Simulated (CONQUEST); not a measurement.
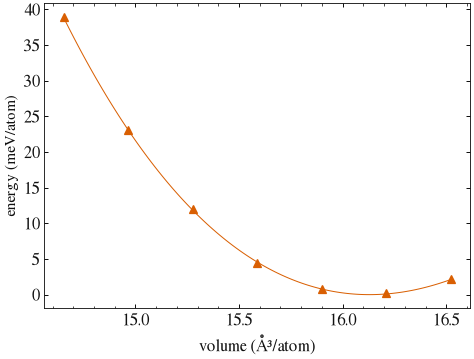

Plotted: energy against volume for Ga₂Cu, space group P4/mmm (No. 123).

Starting cell:
```yaml
crystal:
  lattice:
    - [2.83000, 0.00000, 0.00000]
    - [0.00000, 2.83000, 0.00000]
    - [0.00000, 0.00000, 5.83900]
  atoms:
    - { symbol: Ga, position: [0.50000, 0.50000, 0.29500] }
    - { symbol: Ga, position: [0.50000, 0.50000, 0.70500] }
    - { symbol: Cu, position: [0.00000, 0.00000, 0.00000] }
```

How it was computed, with CONQUEST 1.3: DFT in numerical atomic orbitals with pseudopotentials, no spin polarisation; energies at scaled volumes of the given cell, shape and fractions fixed, counted from the fit's minimum, third-order Birch-Murnaghan fit. Level: PBE.

```
         setting                            value
          k mesh                            9×9×5
     occupations                      Fermi–Dirac
  smearing width                          0.05 eV
      potentials                PseudoDojo NC PBE
program settings  basis DZP, grid points 32,32,64
```

From this curve and the settings, what does the calculation give for the pressure at the same points?

The pressure falls from 9.33 GPa at volume 14.65 Å³/atom to −1.94 GPa at 16.52 Å³/atom, and changes sign near 16.15 Å³/atom.

| volume (Å³/atom) | pressure (GPa) |
| --- | --- |
| 14.65 | 9.33 |
| 14.96 | 6.98 |
| 15.28 | 4.74 |
| 15.59 | 3.16 |
| 15.90 | 0.96 |
| 16.21 | −0.24 |
| 16.52 | −1.94 |

Note: shape and atomic fractions are frozen while scaling, which makes layered, chain and framework solids too stiff.

Run time: the PBE equation of state behind this needed 16 min of wall time on one thread of Intel Xeon at 2.8 GHz (Skylake/Cascade Lake). The host was shared, so the time is rough.
